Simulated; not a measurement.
# A hop: V_Li in Li₃VO₄

A Li vacancy in Li₃VO₄ (Pmn2₁), in a supercell of 64 atoms with charge −1. A path for a Li atom between two relaxed sites was found by the nudged elastic band method with seven images, the highest of which climbs to the saddle (PBEsol). Points are images; the line only guides the eye.

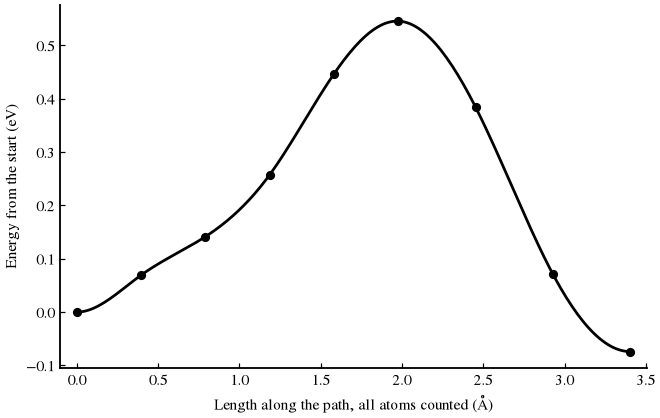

The barrier is 0.55 eV forwards and 0.62 eV back; the end lies 0.07 eV below the start. At the highest image the moving Li atom is 1.79 Å from its nearest neighbour, an O atom, against 1.92 Å at the start. With an assumed attempt frequency of 10¹³ per second, that means about 1.3 × 10⁶ hops per second at 400 K. No image-charge correction is applied; it largely cancels along a path at fixed charge. The host's structure is taken as given; whether Li₃VO₄ has it at room conditions isn't tested.

Unless a measurement is named, the values are calculated.

Measured cost: 5.2 min on 4 threads of Arm Neoverse V1, shared host (nudged elastic band, PBEsol, Li23V8O32, 63 atoms, charge -1, k-mesh 1×1×1, cutoff 420 eV).
